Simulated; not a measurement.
# GdTe: magnetic order against temperature

GdTe, hexagonal, space group P6̄m2 (No. 187), a = 4.142 Å and c = 4.105 Å. Classical Heisenberg spins (800 of them), simulated by Monte Carlo with exchange couplings computed with LDA with a Hubbard term (U − J = 6.0 eV on Gd, a chosen value on which the result depends).

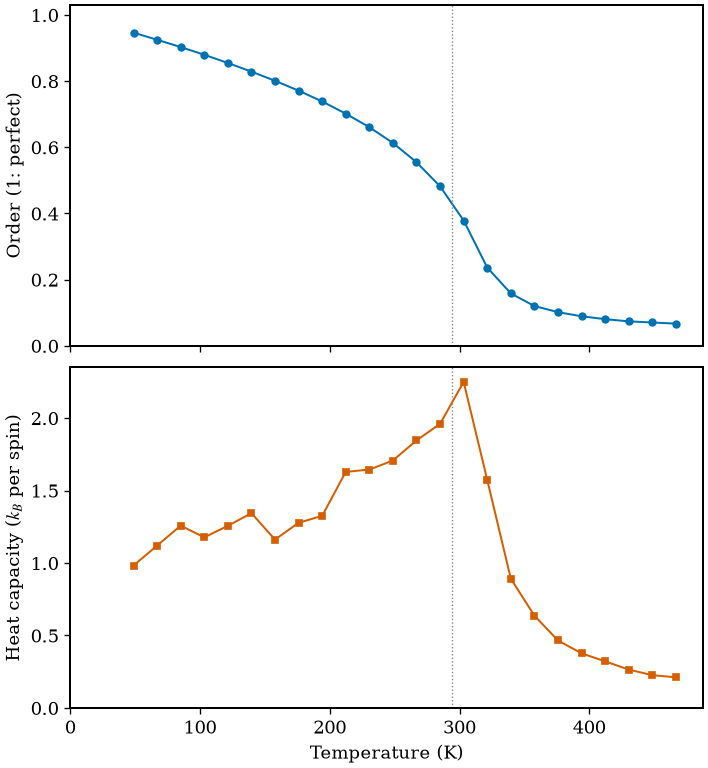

The heat capacity peaks near 294 K, where the ferromagnetic order breaks down; the grid of temperatures makes this uncertain by some 18 K. Mean-field theory with the same couplings puts the transition at 392 K, about 30 % higher, because it leaves out the fluctuations of neighbouring spins. Couplings and temperature belong to the order that was computed; the real material may order differently. Above the peak a little order remains because the simulated piece of crystal is finite, and the scatter of the points is statistical. Towards low temperature the heat capacity tends to one k_B per spin, not to zero: the spins are classical vectors.

The structure is taken as given: this run doesn't tell whether it is the form that the compound takes at room conditions.

Run time: 80 s on 4 threads of Arm Neoverse V2, shared host (SCF, exchange couplings and bands, from a saved state, LDA+U, spin-polarised, GdTe, 2 atoms, k-mesh 8×8×8, cutoff 420 eV). The earlier runs whose files it reads are not counted.
